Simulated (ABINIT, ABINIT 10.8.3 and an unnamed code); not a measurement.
# Do two plane-wave codes agree on BaTiO3 (P4mm)?

At matched settings, how closely do two programs agree for BaTiO3 (P4mm)?

Method: PBE and many-body steps on it, plane waves, in ABINIT 10.8.3 and the unnamed code.

The database entry behind the starting cell differs from later determinations by our own check (c/a about 0.6 % short), so it need not match the best structure at ambient conditions.

## (1) The structure

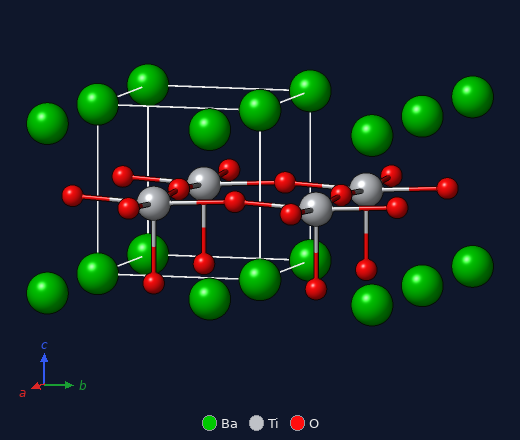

Start, viewed slightly off an axis; barium green, titanium light grey, oxygen red. 2×2×1 cells are drawn. Some periodic images of atoms are drawn too.

The cell and positions come from the Crystallography Open Database and are kept as given unless a step says otherwise. Spin-orbit coupling is left out unless a step names it.

## (2) Empty states on the mesh, 4×4×4 mesh, 440 bands

This step: ABINIT 10.8.3; DFT, PBE, plane waves, norm-conserving pseudopotentials.

The sums over transitions need many empty states on a uniform mesh; this step solves for them.

Contents of run.abi:

```
acell 3*1.0 Angstrom
rprim 
  3.999800000000 0.000000000000 0.000000000000
  0.000000000000 3.999800000000 0.000000000000
  0.000000000000 0.000000000000 4.018000000000
ntypat 3
znucl 56 22 8
natom 5
typat 1 2 3 3 3
xred 
  0.000000000000 0.000000000000 0.000000000000
  0.500000000000 0.500000000000 0.490000000000
  0.500000000000 0.500000000000 0.019000000000
  0.500000000000 0.000000000000 0.517000000000
  0.000000000000 0.500000000000 0.517000000000
pp_dirpath "pseudos"
pseudos "Ba.upf, Ti.upf, O.upf"
ecut 38
ngkpt 4 4 4
nshiftk 1
shiftk 0 0 0
kptopt 1
chksymbreak 0
irdden 1
istwfk *1
nband 440
prtvol 0
optdriver 6
gwr_task "HDIAGO"
paral_kgb 0
occopt 1
indata_prefix "in"
outdata_prefix "out"
tmpdata_prefix "tmp"
```

The run is started by

```
> OMP_NUM_THREADS=1 mpirun -n 16 abinit run.abi > log
```

Output:

```text
.Version 10.8.3 of ABINIT. v10.8.2 released Aug 2026.

 Symmetries : space group P4 m m (# 99); Bravais tP (primitive tetrag.)
[... echo of the input left out ...]
== DATASET  1 ==================================================================
-   mpi_nproc: 16, omp_nthreads: 1 (-1 if OMP is not activated)

--- !DatasetInfo
iteration_state: {dtset: 1, }
dimensions: {natom: 5, nkpt: 18, mband: 440, nsppol: 1, nspinor: 1, nspden: 1, mpw: 4929, }
cutoff_energies: {ecut:  38.0, pawecutdg:  -1.0, }
[...]
Indirect band gap semiconductor
 Fundamental gap:     1.826 (eV)
   VBM:     6.633 (eV) at k: [ 5.0000E-01,  5.0000E-01,  5.0000E-01]
   CBM:     8.459 (eV) at k: [ 0.0000E+00,  0.0000E+00,  0.0000E+00]
 Direct gap:         2.106 (eV) at k: [ 0.0000E+00,  0.0000E+00,  0.0000E+00]

== END DATASET(S) ==============================================================
================================================================================

 -outvars: echo values of variables after computation  --------
           etotal      0.0000000000E+00
            nband         440
             nkpt          18
          spgroup          99
 [... the other variables as echoed above ...]

 Calculation completed.
```

Elapsed: 7.3 min, on 16 MPI ranks of Arm Neoverse N1, shared host; peak memory 21 GiB.

This step gave:

```yaml
gap: 1.826 eV
k_of_the_valence_top: 0.5, 0.5, 0.5
k_of_the_conduction_bottom: 0, 0, 0
least_direct_gap: 2.106 eV
k_points_computed: 18
lowest_point_of_the_top_converged_band_above_the_valence_top: 184.4447 eV
```

On this mesh the gap is 1.826 eV.

The density comes from a self-consistent run that is not shown.

## (3) Screening, 4×4×4 mesh, 188 bands, screening to 176.9 eV

The RPA dielectric matrix is built and inverted for each q.

This step: RPA screening on PBE, plane waves, norm-conserving pseudopotentials.

Changes to run.abi since step 2:

```diff
@@ -23,10 +23,11 @@
 chksymbreak 0
-irdden 1
 istwfk *1
-nband 440
-prtvol 0
-optdriver 6
-gwr_task "HDIAGO"
-paral_kgb 0
 occopt 1
+irdwfk 1
+optdriver 3
+nband 188
+ecuteps 6.5
+inclvkb 2
+awtr 1
+symchi 1
 indata_prefix "in"
```

Output:

```text
.Version 10.8.3 of ABINIT. v10.8.2 released Aug 2026.

 Symmetries : space group P4 m m (# 99); Bravais tP (primitive tetrag.)
[... echo of the input left out ...]
== DATASET  1 ==================================================================
-   mpi_nproc: 16, omp_nthreads: 1 (-1 if OMP is not activated)

--- !DatasetInfo
iteration_state: {dtset: 1, }
dimensions: {natom: 5, nkpt: 18, mband: 188, nsppol: 1, nspinor: 1, nspden: 1, mpw: 4929, }
cutoff_energies: {ecut:  38.0, pawecutdg:  -1.0, }
electrons: {nelect:   4.00000000E+01, charge:   0.00000000E+00, occopt:   1.00000000E+00, tsmear:   1.00000000E-02, }

 SCREENING: Calculation of the susceptibility and dielectric matrices

 Based on a program developped by R.W. Godby, V. Olevano, G. Onida, and L. Reining.
 Incorporated in ABINIT by V. Olevano, G.-M. Rignanese, and M. Torrent.
.Using double precision arithmetic ; gwpc =  8

[... cell and pseudopotentials left out ...]
--------------------------------------------------------------------------------

 ==== K-mesh for the wavefunctions ====
 Number of points in the irreducible wedge :    18
[... list of points left out ...]
 Together with  8 symmetry operations and time-reversal symmetry
 yields    64 points in the full Brillouin Zone.

 ==== Q-mesh for the screening function ====
 Number of points in the irreducible wedge :    18
[... list of points left out ...]
 Together with  8 symmetry operations and time-reversal symmetry
 yields    64 points in the full Brillouin Zone.

 setmesh: FFT mesh size selected  =    30x   30x   30
          total number of points  =        27000

 vcoul_init : cutoff-mode = AUXILIARY_FUNCTION
 q-points for optical limit:   1
     1)      0.000010    0.000020    0.000030

- screening: taking advantage of time-reversal symmetry
- Maximum band index for partially occupied states nbvw = 20
- Remaining bands to be divided among processors   nbcw = 168
- Number of bands treated by each node ~10

 Number of electrons calculated from density =   40.0000; Expected =   40.0000
 average of density, n =  0.092210
 r_s =    1.3731
 omega_plasma =   29.2917 [eV]

 calculating chi0 at frequencies [eV] :
  1    0.000000E+00    0.000000E+00
  2    0.000000E+00    2.929166E+01

--------------------------------------------------------------------------------
  q-point number  1        q = ( 0.000000, 0.000000, 0.000000) [r.l.u.]
--------------------------------------------------------------------------------
[... chi0 elements left out ...]
 For q-point:  0.000010 0.000020 0.000030
  dielectric constant =   6.1776
  dielectric constant without local fields =   6.7445

  Average fulfillment of the sum rule on Im[epsilon] for q-point    1 :     75.14  [%]
[... wings left out ...]
  q-point number  2        q = ( 0.250000, 0.000000, 0.000000) [r.l.u.]
--------------------------------------------------------------------------------
[... chi0 elements left out ...]
  Average fulfillment of the sum rule on Im[epsilon] for q-point    2 :     84.01  [%]

 [... 16 further q-points ...]
```

It took 6.2 min on 16 MPI ranks; peak memory 5.9 GiB; 1.7 h of CPU time.

This step gave:

- ε∞ with local fields, on this mesh, along the program's q direction: 6.178
- the same without local fields: 6.745
- plasma frequency: 29.29 eV
- plane waves in the screening matrix: 341

Local fields lower ε∞ by 8 %. On a Γ-centred mesh this coarse the value itself is usually too large, while a short band sum pulls it down.

## (4) ABINIT, norm-conserving, Godby-Needs plasmon pole

The self-energy is evaluated for the states that the input lists, and the levels follow from it, in one-shot runs by the linearised quasiparticle equation.

This step: G0W0 on PBE, plane waves, norm-conserving pseudopotentials.

Changes to run.abi since step 3:

```diff
@@ -26,8 +26,17 @@
 irdwfk 1
-optdriver 3
+optdriver 4
 nband 188
+gwcalctyp 0
+ecutsigx 38
+symsigma 1
+nkptgw 2
+kptgw 
+  0.5000000000 0.5000000000 0.5000000000
+  0.0000000000 0.0000000000 0.0000000000
+bdgw 
+  18 23
+  19 23
 ecuteps 6.5
-inclvkb 2
-awtr 1
-symchi 1
+irdscr 1
+ppmodel 1
 indata_prefix "in"
```

Output:

```text
.Version 10.8.3 of ABINIT. v10.8.2 released Aug 2026.

 Symmetries : space group P4 m m (# 99); Bravais tP (primitive tetrag.)
[... echo of the input left out ...]
== DATASET  1 ==================================================================
-   mpi_nproc: 16, omp_nthreads: 1 (-1 if OMP is not activated)

--- !DatasetInfo
iteration_state: {dtset: 1, }
dimensions: {natom: 5, nkpt: 18, mband: 188, nsppol: 1, nspinor: 1, nspden: 1, mpw: 4929, }
cutoff_energies: {ecut:  38.0, pawecutdg:  -1.0, }
electrons: {nelect:   4.00000000E+01, charge:   0.00000000E+00, occopt:   1.00000000E+00, tsmear:   1.00000000E-02, }

 SIGMA: Calculation of the GW corrections

 Based on a program developped by R.W. Godby, V. Olevano, G. Onida, and L. Reining.
 Incorporated in ABINIT by V. Olevano, G.-M. Rignanese, and M. Torrent.
.Using double precision arithmetic ; gwpc =  8

[... cell and pseudopotentials left out ...]
--------------------------------------------------------------------------------

 ==== K-mesh for the wavefunctions ====
 Number of points in the irreducible wedge :    18
[... list of points left out ...]
 Together with  8 symmetry operations and time-reversal symmetry
 yields    64 points in the full Brillouin Zone.

 ==== Q-mesh for screening function ====
 Number of points in the irreducible wedge :    18
[... list of points left out ...]
 Together with  8 symmetry operations and time-reversal symmetry
 yields    64 points in the full Brillouin Zone.

 vcoul_init : cutoff-mode = AUXILIARY_FUNCTION
 q-points for optical limit:   1
     1)      0.000010    0.000020    0.000030
 setmesh: FFT mesh size selected  =    45x   45x   45
          total number of points  =        91125

 Number of electrons calculated from density =   40.0000; Expected =   40.0000
 average of density, n =  0.092210
 r_s =    1.3731
 omega_plasma =   29.2917 [eV]

 === KS Band Gaps ===
  >>>> For spin  1
   Minimum direct gap =   2.1061 [eV], located at k-point      :   0.0000  0.0000  0.0000
   Fundamental gap    =   1.8259 [eV], Top of valence bands at :   0.5000  0.5000  0.5000
                                       Bottom of conduction at :   0.0000  0.0000  0.0000
 SIGMA fundamental parameters:
 PLASMON POLE MODEL  1
 number of plane-waves for SigmaX                 4929
 number of plane-waves for SigmaC and W            341
 number of plane-waves for wavefunctions          4929
 number of bands                                   188
 number of independent spin polarizations            1
 number of spinorial components                      1
 number of k-points in IBZ                          18
 number of q-points in IBZ                          18
 number of symmetry operations                       8
 number of k-points in BZ                           64
 number of q-points in BZ                           64
 number of frequencies for dSigma/dE                 9
 frequency step for dSigma/dE [eV]                0.25
 number of omega for Sigma on real axis              0
 max omega for Sigma on real axis  [eV]           0.00
 zcut for avoiding poles [eV]                     0.10

 EPSILON^-1 parameters (SCR file):
 dimension of the eps^-1 matrix on file            341
 dimension of the eps^-1 matrix used               341
 number of plane-waves for wavefunctions          4929
 number of bands                                   188
 number of q-points in IBZ                          18
 number of frequencies                               2
 number of real frequencies                          1
 number of imag frequencies                          1

 matrix elements of self-energy operator (all in [eV])

 Perturbative Calculation

--- !SelfEnergy_ee
iteration_state: {dtset: 1, }
kpoint     : [   0.500,    0.500,    0.500, ]
spin       : 1
KS_gap     :    4.212
QP_gap     :    5.995
Delta_QP_KS:    1.784
data: !SigmaeeData |
     Band     E0 <VxcDFT>   SigX SigC(E0)      Z dSigC/dE  Sig(E)    E-E0       E
       18   6.549 -19.970 -25.000   4.879   0.762  -0.313 -20.085  -0.115   6.433
       19   6.549 -19.970 -25.000   4.879   0.762  -0.313 -20.085  -0.115   6.433
       20   6.633 -19.991 -25.032   4.912   0.761  -0.314 -20.090  -0.099   6.534
       21  10.844 -21.880 -13.200  -6.422   0.746  -0.340 -20.195   1.685  12.529
       22  10.844 -21.880 -13.200  -6.422   0.746  -0.340 -20.195   1.685  12.529
       23  10.845 -21.881 -13.129  -6.475   0.745  -0.342 -20.184   1.697  12.542

--- !SelfEnergy_ee
iteration_state: {dtset: 1, }
kpoint     : [   0.000,    0.000,    0.000, ]
spin       : 1
KS_gap     :    2.106
QP_gap     :    3.566
Delta_QP_KS:    1.460
data: !SigmaeeData |
     Band     E0 <VxcDFT>   SigX SigC(E0)      Z dSigC/dE  Sig(E)    E-E0       E
       19   6.353 -20.076 -24.606   4.380   0.768  -0.303 -20.191  -0.115   6.238
       20   6.353 -20.076 -24.606   4.380   0.768  -0.303 -20.191  -0.115   6.238
       21   8.459 -18.809 -11.399  -5.678   0.776  -0.288 -17.464   1.345   9.804
       22   8.671 -19.000 -11.886  -5.367   0.775  -0.291 -17.646   1.354  10.024
       23   8.671 -19.000 -11.886  -5.367   0.775  -0.291 -17.646   1.354  10.024

== END DATASET(S) ==============================================================
================================================================================

 -outvars: echo values of variables after computation  --------
           etotal      0.0000000000E+00
            nband         188
             nkpt          18
          spgroup          99
 [... the other variables as echoed above ...]

 Calculation completed.
```

The job ended after 32 s (16 MPI ranks; peak memory 5 GiB).

This step gave:

* G0W0 gap on the points computed: 3.270 eV
* starting gap on the mesh: 1.826 eV
* k of the valence top: 0.5, 0.5, 0.5
* k of the conduction bottom: 0, 0, 0
* Z at the valence top: 0.761
* Z at the conduction bottom: 0.776
* least direct G0W0 gap on the computed points: 3.566 eV

The gap on the mesh goes from 1.83 eV to 3.27 eV, a correction of +1.44 eV.

## (5) Screening, 4×4×4 mesh, 188 bands, screening to 176.9 eV

This step: RPA screening on PBE, plane waves, norm-conserving pseudopotentials.

Changes to run.abi since step 4:

```diff
@@ -26,17 +26,14 @@
 irdwfk 1
-optdriver 4
+optdriver 3
 nband 188
-gwcalctyp 0
-ecutsigx 38
-symsigma 1
-nkptgw 2
-kptgw 
-  0.5000000000 0.5000000000 0.5000000000
-  0.0000000000 0.0000000000 0.0000000000
-bdgw 
-  18 23
-  19 23
 ecuteps 6.5
-irdscr 1
-ppmodel 1
+inclvkb 2
+awtr 1
+symchi 1
+gwcalctyp 2
+nfreqre 16
+freqremax 40 eV
+nfreqim 8
+spmeth 1
+nomegasf 120
 indata_prefix "in"
```

Output:

```text
.Version 10.8.3 of ABINIT. v10.8.2 released Aug 2026.

 Symmetries : space group P4 m m (# 99); Bravais tP (primitive tetrag.)
[... echo of the input left out ...]
== DATASET  1 ==================================================================
-   mpi_nproc: 16, omp_nthreads: 1 (-1 if OMP is not activated)

--- !DatasetInfo
iteration_state: {dtset: 1, }
dimensions: {natom: 5, nkpt: 18, mband: 188, nsppol: 1, nspinor: 1, nspden: 1, mpw: 4929, }
cutoff_energies: {ecut:  38.0, pawecutdg:  -1.0, }
electrons: {nelect:   4.00000000E+01, charge:   0.00000000E+00, occopt:   1.00000000E+00, tsmear:   1.00000000E-02, }

 SCREENING: Calculation of the susceptibility and dielectric matrices

 Based on a program developped by R.W. Godby, V. Olevano, G. Onida, and L. Reining.
 Incorporated in ABINIT by V. Olevano, G.-M. Rignanese, and M. Torrent.
.Using double precision arithmetic ; gwpc =  8

[... cell and pseudopotentials left out ...]
--------------------------------------------------------------------------------

 ==== K-mesh for the wavefunctions ====
 Number of points in the irreducible wedge :    18
[... list of points left out ...]
 Together with  8 symmetry operations and time-reversal symmetry
 yields    64 points in the full Brillouin Zone.

 ==== Q-mesh for the screening function ====
 Number of points in the irreducible wedge :    18
[... list of points left out ...]
 Together with  8 symmetry operations and time-reversal symmetry
 yields    64 points in the full Brillouin Zone.

 setmesh: FFT mesh size selected  =    30x   30x   30
          total number of points  =        27000

 vcoul_init : cutoff-mode = AUXILIARY_FUNCTION
 q-points for optical limit:   1
     1)      0.000010    0.000020    0.000030

- screening: taking advantage of time-reversal symmetry
- Maximum band index for partially occupied states nbvw = 20
- Remaining bands to be divided among processors   nbcw = 168
- Number of bands treated by each node ~10

 Number of electrons calculated from density =   40.0000; Expected =   40.0000
 average of density, n =  0.092210
 r_s =    1.3731
 omega_plasma =   29.2917 [eV]

 calculating chi0 at frequencies [eV] :
  1    0.000000E+00    0.000000E+00
  2    2.666667E+00    0.000000E+00
  3    5.333333E+00    0.000000E+00
[...]
23    0.000000E+00    7.460077E+01
 24    0.000000E+00    1.050387E+02

--------------------------------------------------------------------------------
  q-point number  1        q = ( 0.000000, 0.000000, 0.000000) [r.l.u.]
--------------------------------------------------------------------------------
[... chi0 elements left out ...]
  [... further frequencies ...]

 No. of calculated frequencies >  15, stop printing
 For q-point:  0.000010 0.000020 0.000030
  dielectric constant =   6.3336
  dielectric constant without local fields =   6.9219

  Average fulfillment of the sum rule on Im[epsilon] for q-point    1 :     75.14  [%]
[... wings left out ...]
  q-point number  2        q = ( 0.250000, 0.000000, 0.000000) [r.l.u.]
--------------------------------------------------------------------------------
[... chi0 elements left out ...]
  [... further frequencies ...]

 No. of calculated frequencies >  15, stop printing
  Average fulfillment of the sum rule on Im[epsilon] for q-point    2 :     84.02  [%]

 [... 16 further q-points ...]
```

Elapsed: 7.9 min, on 16 MPI ranks; peak memory 8 GiB; 2.1 h of CPU time.

This step gave:

```yaml
eps_infinity_with_local_fields_on_this_mesh_along_the_program_s_q_direction: 6.334
the_same_without_local_fields: 6.922
plasma_frequency: 29.29 eV
plane_waves_in_the_screening_matrix: 341
```

(Part 1 of 3 ends here.)

[Paths, hosts, dates, memory and timing lines, banners, echoed tables and standing remarks are left out of the program output.]

[Logs are printed without paths, hosts, clocks, repeated set-up lines and the standing remarks that a program may print on its own settings, such as how far it seeks lower states.]

[Runs of the session that timed out or met a known fault of the program may be left out.]

[Hosts, paths, dates, database ids (printed as entryN), source tags and the programs' standing remarks are cut or masked in the printed files.]

[G0W0 gaps are taken among the corrected bands and points alone; a level outside them can change the order at an edge.]

[Where the unnamed code stands beside ABINIT at settings called matched, ABINIT's density can come from a denser mesh and the files from another edition; pairs whose starting gaps differed by over 0.03 eV were left out, so agreement reads better than it is.]
